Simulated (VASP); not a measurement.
**NbZn3: single-point calculation**

- system: NbZn3 (P1, 4 atoms in the cell)
- method: Kohn-Sham DFT of a periodic cell, PBE, VASP PAW PBE potentials, recommended, no spin polarisation (VASP 6.6.1)

The structure derives from an entry of the Crystallography Open Database. It belongs to a series of runs on one base structure; here: grid = ENCUT=500 k=6x6x6 ISMEAR=0 SIGMA=0.2 PREC=Accurate EDIFF=1e-06 LREAL=False ADDGRID=False LASPH=True; atoms moved at random by about 0.1 A.

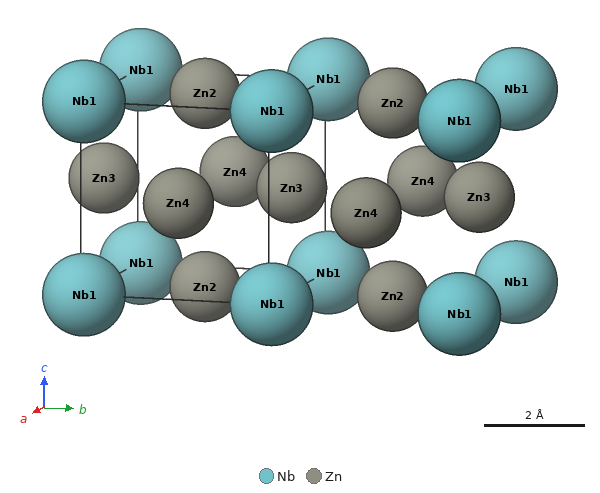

*The structure as given in the input (spheres-only view of the cell of the calculation, repeated 1 × 2 × 1, seen slightly off an axis; atoms are numbered from 1 in the order of the input).*

### INCAR
```
SYSTEM = NbZn3
ADDGRID = .FALSE.
ALGO = Normal
EDIFF = 1E-6
ENCUT = 500
GGA = PE
ISIF = 2
ISMEAR = 0
LASPH = .TRUE.
LCHARG = .FALSE.
LREAL = .FALSE.
LWAVE = .FALSE.
NELM = 100
PREC = Accurate
SIGMA = 0.2
```

### KPOINTS
```
k-points
0
G
  6 6 6
  0 0 0
```

### POSCAR
```
NbZn3
1.0
    3.9340000000      0.0000000000      0.0000000000
    0.0000000000      3.9340000000      0.0000000000
    0.0000000000      0.0000000000      3.9340000000
Nb Zn
1 3
Direct
   -0.0075310000      0.0140630000      0.0000380000
    0.5118520000      0.5138020000     -0.0121440000
    0.4950300000     -0.0297540000      0.5199830000
   -0.0061760000      0.5178040000      0.4985720000
```

Machine: 1 thread of Intel Xeon @ 2.90GHz (Ice Lake), 64 GiB of memory available, shared host.

Run as:
```bash
cat potpaw_PBE.64/Nb_sv/POTCAR potpaw_PBE.64/Zn/POTCAR > POTCAR
mpirun -np 1 vasp_std > vasp.out
```

### OSZICAR
```
N       E                     dE             d eps       ncg     rms          rms(c)
DAV:   1     0.415766603245E+03    0.41577E+03   -0.23876E+04  6496   0.244E+03
DAV:   2     0.221957056720E+02   -0.39357E+03   -0.38434E+03  6504   0.519E+02
DAV:   3    -0.128465198160E+02   -0.35042E+02   -0.34053E+02  7848   0.164E+02
DAV:   4    -0.149422336501E+02   -0.20957E+01   -0.20635E+01 10440   0.301E+01
DAV:   5    -0.149954733309E+02   -0.53240E-01   -0.53103E-01  8568   0.453E+00    0.847E+00
DAV:   6    -0.141224937607E+02    0.87298E+00   -0.36584E+00  9186   0.279E+01    0.456E+00
DAV:   7    -0.140662733858E+02    0.56220E-01   -0.24137E-01  8041   0.457E+00    0.206E+00
DAV:   8    -0.140469081090E+02    0.19365E-01   -0.39659E-02  8457   0.216E+00    0.575E-01
DAV:   9    -0.140465200543E+02    0.38805E-03   -0.13306E-02  7932   0.160E+00    0.240E-01
DAV:  10    -0.140465418413E+02   -0.21787E-04   -0.20941E-03  8632   0.933E-01    0.786E-02
DAV:  11    -0.140465094887E+02    0.32353E-04   -0.27413E-04  9380   0.536E-01    0.263E-02
DAV:  12    -0.140465126960E+02   -0.32073E-05   -0.76493E-05  8867   0.762E-02    0.779E-03
DAV:  13    -0.140465114380E+02    0.12580E-05   -0.76884E-06  7728   0.813E-02    0.431E-03
DAV:  14    -0.140465112129E+02    0.22503E-06   -0.14973E-06  4263   0.457E-02
   1 F= -.14046511E+02 E0= -.14025603E+02  d E =-.418163E-01
```

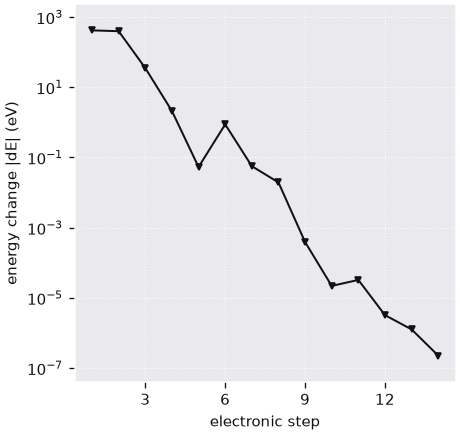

*Convergence of the self-consistent field: energy change |dE| against the electronic step.*

It takes 14 electronic steps. The density is held fixed in the first few steps, and dE rises again when its update begins.

### Parts of OUTCAR
```
SYSTEM = NbZn3
   EDIFF = 1E-6
   ENCUT = 500
   GGA = PE
   ISIF = 2
   ISMEAR = 0
   LASPH = .TRUE.
   LREAL = .FALSE.
   NELM = 100
   PREC = Accurate

 Found    112 irreducible k-points:

 Following reciprocal coordinates:
            Coordinates               Weight
  0.000000  0.000000  0.000000      1.000000
  0.166667  0.000000  0.000000      2.000000
  0.000000  0.166667  0.000000      2.000000
  0.000000  0.000000  0.166667      2.000000
  0.333333  0.000000  0.000000      2.000000
  0.000000  0.333333  0.000000      2.000000
   k-points           NKPTS =    112   k-points in BZ     NKDIM =    112   number of bands    NBANDS=     29
   number of dos      NEDOS =    301   number of ions     NIONS =      4
   total plane-waves  NPLWV =  27000
   dimension x,y,z NGX =    30 NGY =   30 NGZ =   30
   dimension x,y,z NGXF=    60 NGYF=   60 NGZF=   60
   ions per type =               1   3
   NGX,Y,Z   is equivalent  to a cutoff of  12.68, 12.68, 12.68 a.u.
   NGXF,Y,Z  is equivalent  to a cutoff of  25.36, 25.36, 25.36 a.u.
 SYSTEM =  NbZn3
   PREC   = accura    normal or accurate (medium, high low for compatibility)
   ISTART =      0    job   : 0-new  1-cont  2-samecut
   ICHARG =      2    charge: 1-file 2-atom 10-const
   ISPIN  =      1    spin polarized calculation?
   LNONCOLLINEAR =      F non collinear calculations
   LSORBIT =      F    spin-orbit coupling
   LASPH  =      T    aspherical Exc in radial PAW
   ENCUT  =  500.0 eV  36.75 Ry    6.06 a.u.   7.17  7.17  7.17*2*pi/ulx,y,z
   NELM   =    100;   NELMIN=  2; NELMDL= -5     # of ELM steps
   EDIFF  = 0.1E-05   stopping-criterion for ELM
   LREAL  =      F    real-space projection
   EDIFFG = 0.1E-04   stopping-criterion for IOM
   NSW    =      0    number of steps for IOM
   IBRION =     -1    ionic relax: 0-MD 1-quasi-New 2-CG
   NFREE  =      0    steps in history (QN), initial steepest desc. (CG)
   ISIF   =      2    stress and relaxation
   ISYM   =      2    0-nonsym 1-usesym 2-fastsym
   POTIM  = 0.5000    time-step for ionic-motion
   TEBEG  =    0.0;   TEEND  =   0.0 temperature during run
   PSTRESS=    0.0 pullay stress
   NELECT =      49.0000    total number of electrons
   NUPDOWN=      -1.0000    fix difference up-down
   EMIN   =  10.00;   EMAX   =-10.00  energy-range for DOS
   EFERMI =   0.00;   METHOD = LEGACY
   ISMEAR =     0;   SIGMA  =   0.20  broadening in eV -4-tet -1-fermi 0-gaus
   EFERMI_NEDOS =   21; number of points for ismear=-14 and -15
   IALGO  =     38    algorithm
   IMIX   =      4    mixing-type and parameters
     AMIX     =   0.40;   BMIX     =  1.00
     AMIX_MAG =   1.60;   BMIX_MAG =  1.00
  volume/ion in A,a.u.               =      15.22       102.72
  Fermi-wavevector in a.u.,A,eV,Ry     =   1.522787  2.877650 31.550282  2.318880
  Thomas-Fermi vector in A             =   2.631319
   LORBIT       =      0    0 simple, 1 ext, 2 COOP (PROOUT), +10 PAW based schemes
   GGA     = PE    functional components
   LHFCALC =     F    Hartree Fock is set to
   AEXX    =    0.0000 exact exchange contribution
   IVDW    =     0    specifies the selected vdW correction
   LEPSILON=     F    determine dielectric tensor
   LRPA    =     F    only Hartree local field effects (RPA)
 non-spin polarized calculation
 Gauss-broadening in eV      SIGMA  =   0.20
  energy-cutoff  :      500.00
  volume of cell :       60.88
 maximum number of plane-waves:      1568
 NGX is ok and might be reduce to    30
   NGX = 15   NGY = 15   NGZ = 15

 number of electron      48.9999999 magnetization

 Free energy of the ion-electron system (eV)
  ---------------------------------------------------
  ext. energy  EPLUGINS =         0.00000000
  ---------------------------------------------------
  free energy    TOTEN  =       -14.04651121 eV

  energy without entropy =      -14.00469489  energy(sigma->0) =      -14.02560305

 E-fermi :   5.3250     XC(G=0): -12.0654     alpha+bet :-11.2756

 val. band max:        5.3131096777   @ k =   0.0000   0.5000   0.3333
 cond. band min:       5.3278753152   @ k =  -0.3333   0.5000   0.0000
 fundamental gap:      0.0147656375
 Fermi energy:         5.3250310921

 k-point     1 :       0.0000    0.0000    0.0000
  band No.  band energies     occupation
      1     -49.3498      2.00000
      2     -25.4181      2.00000
      3     -25.4156      2.00000
      4     -25.4144      2.00000
      5      -3.9134      2.00000
      6      -2.3003      2.00000
      7      -2.2068      2.00000
      8      -2.2039      2.00000
      9      -2.1842      2.00000
     10      -2.1784      2.00000
     11      -2.1720      2.00000
     12      -1.5128      2.00000
     13      -1.4931      2.00000
     14      -1.4699      2.00000
     15      -1.2152      2.00000
     16      -1.2140      2.00000
     17      -0.9832      2.00000
     18      -0.9394      2.00000
     19      -0.9340      2.00000
     20      -0.9246      2.00000
     21       3.9049      2.00000
     22       3.9256      2.00000
     23       5.7217      0.00504
     24       5.7484      0.00276
     25       5.8109      0.00059
     26       6.7706      0.00000
     27       6.7749      0.00000
     28       6.7912      0.00000
     29      11.0308      0.00000

 k-point     2 :       0.1667    0.0000    0.0000
  band No.  band energies     occupation
      1     -49.3493      2.00000
      2     -25.4305      2.00000
      3     -25.4151      2.00000
      4     -25.4140      2.00000
      5      -3.6165      2.00000
      6      -2.2379      2.00000
      7      -2.1655      2.00000
      8      -2.1492      2.00000
      9      -2.1315      2.00000
     10      -2.1105      2.00000
     11      -2.0819      2.00000
     12      -1.5346      2.00000
     13      -1.4837      2.00000
     14      -1.4470      2.00000
     15      -1.2670      2.00000
     16      -1.2127      2.00000
     17      -1.0437      2.00000
     18      -1.0281      2.00000
     19      -1.0047      2.00000
     20      -0.9324      2.00000
     21       2.8627      2.00000
     22       3.9878      2.00000
     23       5.1744      1.71312
     24       5.2003      1.62205
     25       5.9444      0.00001
     26       6.7696      0.00000
     27       7.4929      0.00000
     28       7.5261      0.00000
     29      10.5730      0.00000

 k-point     3 :       0.0000    0.1667    0.0000
  band No.  band energies     occupation
      1     -49.3493      2.00000
      2     -25.4271      2.00000
      3     -25.4176      2.00000
      4     -25.4150      2.00000
      5      -3.6187      2.00000
      6      -2.2388      2.00000
      7      -2.1666      2.00000
      8      -2.1412      2.00000
      9      -2.1242      2.00000
     10      -2.1127      2.00000
     11      -2.0999      2.00000
     12      -1.5319      2.00000
     13      -1.4750      2.00000
     14      -1.4603      2.00000
     15      -1.2552      2.00000
     16      -1.2128      2.00000
     17      -1.0437      2.00000
     18      -1.0305      2.00000
     19      -1.0020      2.00000
     20      -0.9250      2.00000
     21       2.8858      2.00000
     22       3.9754      2.00000
     23       5.1542      1.77297
     24       5.1595      1.75819
     25       5.9570      0.00001
     26       6.7507      0.00000
     27       7.5255      0.00000
     28       7.5317      0.00000
     29      10.5748      0.00000

 k-point     4 :       0.0000    0.0000    0.1667
  band No.  band energies     occupation
      1     -49.3493      2.00000
      2     -25.4279      2.00000
      3     -25.4177      2.00000
      4     -25.4141      2.00000
      5      -3.6170      2.00000
      6      -2.2379      2.00000
      7      -2.1652      2.00000
      8      -2.1430      2.00000
      9      -2.1256      2.00000
     10      -2.1176      2.00000
     11      -2.0887      2.00000
     12      -1.5397      2.00000
     13      -1.4732      2.00000
     14      -1.4536      2.00000
     15      -1.2669      2.00000
     16      -1.2102      2.00000
     17      -1.0460      2.00000
     18      -1.0260      2.00000
     19      -1.0042      2.00000
     20      -0.9314      2.00000
     21       2.8725      2.00000
     22       3.9739      2.00000
     23       5.1658      1.73989
     24       5.1993      1.62605
     25       5.9557      0.00001
     26       6.7536      0.00000
     27       7.5115      0.00000
     28       7.5255      0.00000
     29      10.5776      0.00000

 k-point     5 :       0.3333    0.0000    0.0000
  band No.  band energies     occupation
      1     -49.3483      2.00000
      2     -25.4552      2.00000
      3     -25.4142      2.00000
      4     -25.4131      2.00000
      5      -2.8187      2.00000
      6      -2.0831      2.00000
      7      -2.0716      2.00000
      8      -2.0085      2.00000
      9      -1.9710      2.00000
     10      -1.9334      2.00000
     11      -1.8675      2.00000
     12      -1.6077      2.00000
     13      -1.4607      2.00000
     14      -1.4377      2.00000
     15      -1.3963      2.00000
     16      -1.2591      2.00000
     17      -1.2161      2.00000
     18      -1.1843      2.00000
     19      -1.1171      2.00000
     20      -0.9346      2.00000
     21       0.9122      2.00000
     22       4.1382      2.00000
     23       4.5365      2.00000
     24       4.5603      2.00000
     25       6.5206      0.00000
     26       6.7681      0.00000
     27       8.7064      0.00000
     28       8.7605      0.00000
     29       9.1405      0.00000

 k-point     6 :       0.0000    0.3333    0.0000
  band No.  band energies     occupation
      1     -49.3483      2.00000
      2     -25.4519      2.00000
      3     -25.4167      2.00000
      4     -25.4141      2.00000
      5      -2.8327      2.00000
      6      -2.0818      2.00000
      7      -2.0732      2.00000
      8      -1.9962      2.00000
      9      -1.9702      2.00000
     10      -1.9538      2.00000
     11      -1.9003      2.00000
     12      -1.6046      2.00000
     13      -1.4613      2.00000
     14      -1.4488      2.00000
     15      -1.3329      2.00000
     16      -1.2386      2.00000
     17      -1.2216      2.00000
     18      -1.2073      2.00000
     19      -1.0956      2.00000
     20      -0.9252      2.00000
     21       0.9468      2.00000
     22       4.1129      2.00000
     23       4.4980      2.00000
     24       4.5039      2.00000
     25       6.5178      0.00000
     26       6.7458      0.00000
     27       8.7684      0.00000
     28       8.7895      0.00000
     29       9.1286      0.00000

 [... further k-points ...]

------------------------ aborting loop because EDIFF is reached ----------------------------------------

  FORCE on cell =-STRESS in cart. coord.  units (eV):
  Direction    XX          YY          ZZ          XY          YZ          ZX
  --------------------------------------------------------------------------------------
  -------------------------------------------------------------------------------------
  Total        0.5805090      0.6175275      0.5307641     -0.0355709     -0.1980513      0.0075692
  in kB       15.2762394     16.2503923     13.9671904     -0.9360564     -5.2117685      0.1991863
  external PRESSURE =      15.1646073 kB  Pullay stress =       0.0000000 kB

 VOLUME and BASIS-vectors are now :
 -----------------------------------------------------------------------------
  energy-cutoff  :      500.00
  volume of cell :       60.88
      direct lattice vectors                 reciprocal lattice vectors
     3.934000000  0.000000000  0.000000000     0.254194204  0.000000000  0.000000000
     0.000000000  3.934000000  0.000000000     0.000000000  0.254194204  0.000000000
     0.000000000  0.000000000  3.934000000     0.000000000  0.000000000  0.254194204

 POSITION                                       TOTAL-FORCE (eV/Angst)
 -----------------------------------------------------------------------------------
      3.90437      0.05532      0.00015         0.448460     -0.064797      0.328212
      2.01363      2.02130      3.88623        -0.467506     -0.317149      0.357235
      1.94745      3.81695      2.04561        -0.101721      0.756059     -0.595650
      3.90970      2.03704      1.96138         0.120767     -0.374113     -0.089797
 -----------------------------------------------------------------------------------
    total drift:                                0.000159     -0.000004     -0.000219

  FREE ENERGIE OF THE ION-ELECTRON SYSTEM (eV)
  ---------------------------------------------------
  free  energy   TOTEN  =       -14.0465112129 eV

  energy  without entropy=      -14.0046948873  energy(sigma->0) =      -14.02560305
```

### CONTCAR
```
NbZn3
   1.00000000000000
     3.9340000000000002    0.0000000000000000    0.0000000000000000
     0.0000000000000000    3.9340000000000002    0.0000000000000000
     0.0000000000000000    0.0000000000000000    3.9340000000000002
  Nb              Zn
     1     3
Direct
     0.9924689999999998    0.0140630000000002    0.0000380000000035
     0.5118519999999975    0.5138019999999983    0.9878560000000007
     0.4950299999999999    0.9702460000000031    0.5199830000000034
     0.9938239999999965    0.5178039999999982    0.4985720000000029

  0.00000000E+00  0.00000000E+00  0.00000000E+00
  0.00000000E+00  0.00000000E+00  0.00000000E+00
  0.00000000E+00  0.00000000E+00  0.00000000E+00
  0.00000000E+00  0.00000000E+00  0.00000000E+00
```

### Key numbers

- outcome: converged
- space group (tolerance 0.01 Å): P1 (1)
- electrons treated: 49
- free energy: −14.0465 eV
- Fermi energy: 5.325 eV
- gap on the k-point mesh: none (metallic)
- pressure: 1.52 GPa
- largest force (length of the vector): 0.968 eV/Å
- wall time: 2.6 min
- peak memory: 0.29 GiB

### Remarks

Settings chosen away from the usual ones: grid = ENCUT=500 k=6x6x6 ISMEAR=0 SIGMA=0.2 PREC=Accurate EDIFF=1e-06 LREAL=False ADDGRID=False LASPH=True; atoms moved at random by about 0.1 A. The settings depart from the standard set-up of this series, which can bear on the numbers.
